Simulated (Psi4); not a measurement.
# revPBE/def2-TZVP run of OCS (carbonyl sulfide)

What is the vertical singlet–triplet gap of OCS (carbonyl sulfide) at revPBE/def2-TZVP? 

The calculation is run with Psi4 1.11.

4 further runs of the same task are left out: 1 that didn't finish, 3 set aside as unsound or not needed.

**Measured values to compare with.**

NIST CCCBDB quotes, for the gas: dipole moment 0.71 D.

How close the calculation comes is told below.

## (1) The molecule

The species is OCS (3 atoms), meant as a singlet with charge 0. As SMILES, `O=C=S`. Geometry: relaxed at PBE0-D4/def2-TZVP.

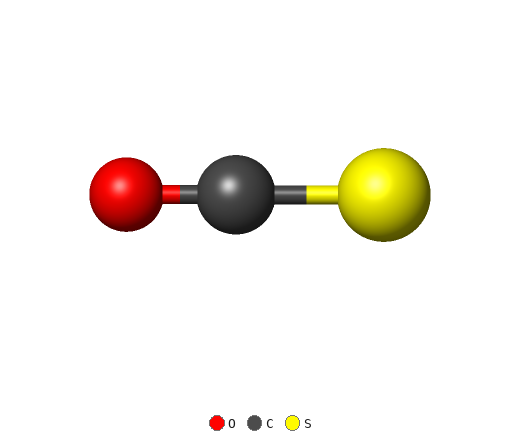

The structure, seen from a chosen angle (oxygen red, carbon dark grey, sulfur yellow).

## (2) The energy at revPBE/def2-TZVP

File cos.inp:

```
memory 2.2 GB

molecule {
  O      1.74230859     1.29334746     1.10010406
  C      0.18281211     0.13568234     0.11542447
  S     -1.92510180    -1.42902979    -1.21552854
  units bohr
  symmetry c1
}

set {
  basis                def2-TZVP
  puream               true
  e_convergence        1e-09
  d_convergence        1e-08
  scf_type             pk
  dft_radial_points    99
  dft_spherical_points 590
}

energy_value, wavefunction = energy("revpbe", return_wfn=True)
oeprop(wavefunction, "LOWDIN_CHARGES", "QUADRUPOLE", "MAYER_INDICES", title="REVPBE")
```

Launch:

```sh
$ psi4 -n 1 cos.inp cos.out
```

cos.out, cut to the lines that bear on the results:

```text
[...]
  Running in c1 symmetry.
[...]
  Nuclear repulsion =   79.654995880865258
[...]
  Multiplicity = 1
[...]
  Nalpha       = 15
  Nbeta        = 15
[...]
    Number of basis functions: 99
[...]
   @RKS iter   1:  -511.26537040431390   -1.60135e-02   7.86546e-03 DIIS/ADIIS
[...]
   @RKS iter  11:  -511.50666037853568   -8.00924e-11   5.90295e-09 DIIS
[...]
    Orbital Energies [Eh]
    ---------------------
    Doubly Occupied:
       1A    -88.092433     2A    -18.841994     3A    -10.037589
       4A     -7.707792     5A     -5.723767     6A     -5.717092
       7A     -5.717092     8A     -1.053611     9A     -0.751871
      10A     -0.491509    11A     -0.429556    12A     -0.429556
      13A     -0.424344    14A     -0.271192    15A     -0.271192
[...]
  @RKS Final Energy:  -511.50666037853568
   => Energetics <=
    Nuclear Repulsion Energy =             79.6549958808652576
    One-Electron Energy =                -862.1069945990278711
    Two-Electron Energy =                 310.5175283835363871
    DFT Exchange-Correlation Energy =     -39.5721900439094725
    Empirical Dispersion Energy =           0.0000000000000000
    VV10 Nonlocal Energy =                  0.0000000000000000
    Total Energy =                       -511.5066603785356847
[...]
 Multipole Moments:
 ------------------------------------------------------------------------------------
     Multipole            Electronic (a.u.)      Nuclear  (a.u.)        Total (a.u.)
 ------------------------------------------------------------------------------------
 L = 1.  Multiply by 2.5417464519 to convert [e a0] to [Debye]
 Dipole X            :         -0.0000001            0.0000003            0.0000002
 Dipole Y            :          0.0000000           -0.0000001           -0.0000000
 Dipole Z            :         -0.2307100           -0.0192484           -0.2499585
 Magnitude           :                                                    0.2499585
 L = 2.  Multiply by 1.3450342976 to convert [e a0^2] to [Debye ang]
 Quadrupole XX       :        -17.1666168            0.0000000          -17.1666168
 Quadrupole XY       :          0.0000000           -0.0000000           -0.0000000
[...]
```

It took 9.9 s on 1 thread of AMD EPYC 7B13 (Zen 3), shared host; peak memory 0.8 GiB.

## (3) The triplet: energy and gradient at U-revPBE/def2-TZVP

File input.json:

```json
{
  "schema_name": "qcschema_input",
  "schema_version": 1,
  "molecule": {
    "schema_name": "qcschema_molecule",
    "schema_version": 2,
    "symbols": ["O", "C", "S"],
    "geometry": [1.74230859, 1.29334746, 1.10010406, 0.18281211, 0.13568234, 0.11542447, -1.9251018, -1.42902979, -1.21552854],
    "molecular_charge": 0,
    "molecular_multiplicity": 3,
    "fix_symmetry": "c1",
    "fix_com": true,
    "fix_orientation": true
  },
  "driver": "gradient",
  "model": {
    "method": "revpbe",
    "basis": "def2-TZVP"
  },
  "keywords": {
    "reference": "uks",
    "puream": true,
    "e_convergence": 1e-09,
    "d_convergence": 1e-08,
    "scf_type": "pk",
    "dft_radial_points": 99,
    "dft_spherical_points": 590,
    "maxiter": 100,
    "scf_properties": ["MAYER_INDICES", "LOWDIN_CHARGES", "QUADRUPOLE"]
  }
}
```

Launch:

```sh
$ psi4 --qcschema input.json -n 1 --memory 2200MB
```

stdout, cut to the lines that bear on the results:

```text
[...]
  Running in c1 symmetry.
[...]
  Nuclear repulsion =   79.654995880865272
[...]
  Multiplicity = 3
[...]
  Nalpha       = 16
  Nbeta        = 14
[...]
    Number of basis functions: 99
[...]
   @UKS iter   1:  -511.03998657762844    2.09370e-01   8.18690e-03 DIIS/ADIIS
[...]
   @UKS iter  13:  -511.32110520785972   -5.34328e-12   3.03635e-09 DIIS
[...]
   @S^2 Observed:                2.005859069E+00
[...]
  @UKS Final Energy:  -511.32110520785972
   => Energetics <=
    Nuclear Repulsion Energy =             79.6549958808652718
    One-Electron Energy =                -861.7719095838492649
    Two-Electron Energy =                 310.4110627676343483
    DFT Exchange-Correlation Energy =     -39.6152542725100503
    Empirical Dispersion Energy =           0.0000000000000000
    VV10 Nonlocal Energy =                  0.0000000000000000
    Total Energy =                       -511.3211052078597163
[...]
 Multipole Moments:
 ------------------------------------------------------------------------------------
     Multipole            Electronic (a.u.)      Nuclear  (a.u.)        Total (a.u.)
 ------------------------------------------------------------------------------------
 L = 1.  Multiply by 2.5417464519 to convert [e a0] to [Debye]
 Dipole X            :         15.3595735          -15.7662874           -0.4067139
 Dipole Y            :         11.4017006          -11.7036029           -0.3019023
 Dipole Z            :          9.6982752           -9.9550773           -0.2568022
 Magnitude           :                                                    0.5678984
 L = 2.  Multiply by 1.3450342976 to convert [e a0^2] to [Debye ang]
 Quadrupole XX       :       -101.2488354           83.7819064          -17.4669290
 Quadrupole XY       :        -62.6140770           62.1925545           -0.4215225
[...]
  -Total Gradient:
     Atom            X                  Y                   Z
    ------   -----------------  -----------------  -----------------
       1       -0.099248911465    -0.073679430236    -0.062666753189
       2        0.044864962703     0.033312781292     0.028328407307
       3        0.054384768839     0.040367256647     0.034338863656
[...]
```

The result, in JSON:

```text
{
 "driver": "gradient",
 "model": {
  "method": "revpbe",
  "basis": "def2-TZVP"
 },
 "success": true,
 "return_result": [-0.09924891146490028, -0.07367943023643414, -0.06266675318899018, 0.04486496270326959, 0.033312781292291746, 0.02832840730659146, 0.054384768839108366, 0.04036725664692803, 0.03433886365577046],
 "properties": {
  "calcinfo_nbasis": 99,
  "calcinfo_nmo": 99,
  "calcinfo_nalpha": 16,
  "calcinfo_nbeta": 14,
  "calcinfo_natom": 3,
  "nuclear_repulsion_energy": 79.65499588086527,
  "return_energy": -511.3211052078597,
  "return_gradient": [-0.09924891146490028, -0.07367943023643414, -0.06266675318899018, 0.04486496270326959, 0.033312781292291746, 0.02832840730659146, 0.054384768839108366, 0.04036725664692803, 0.03433886365577046],
  "scf_one_electron_energy": -861.7719095838493,
  "scf_two_electron_energy": 310.41106276763435,
  "scf_xc_energy": -39.61525427251005,
  "scf_dipole_moment": [-0.4067139104599722, -0.30190232452679844, -0.25680217837015284],
  "scf_total_energy": -511.3211052078597,
  "scf_total_gradient": [-0.09924891146490028, -0.07367943023643414, -0.06266675318899018, 0.04486496270326959, 0.033312781292291746, 0.02832840730659146, 0.054384768839108366, 0.04036725664692803, 0.03433886365577046],
  "scf_iterations": 13
 }
}
```

Run time: 23 s. Hardware: 1 thread of AMD EPYC 7B13 (Zen 3), shared host; peak memory 0.8 GiB.

## (4) What came out

Level: revPBE/def2-TZVP.

```
                                        quantity          value
                           singlet: total energy  -511.50666 Eh
                          singlet: dipole moment         0.64 D
                            singlet: HOMO energy       -7.38 eV
                            singlet: LUMO energy       -1.71 eV
                          singlet: HOMO–LUMO gap        5.67 eV
                           triplet: total energy  -511.32111 Eh
                          triplet: dipole moment         1.44 D
     triplet: HOMO energy (highest over α and β)       -2.24 eV
                                   triplet: ⟨S²⟩          2.006
               triplet: largest force on an atom     7.126 eV/Å
vertical energy of the triplet above the singlet       5.049 eV
```

At this shape the triplet lies 5.05 eV (116 kcal/mol) above the singlet. At revPBE/def2-TZVP: Experiment gives 0.71 D for the dipole moment (NIST CCCBDB), so the computed value is 0.07 D (11 %) too low.
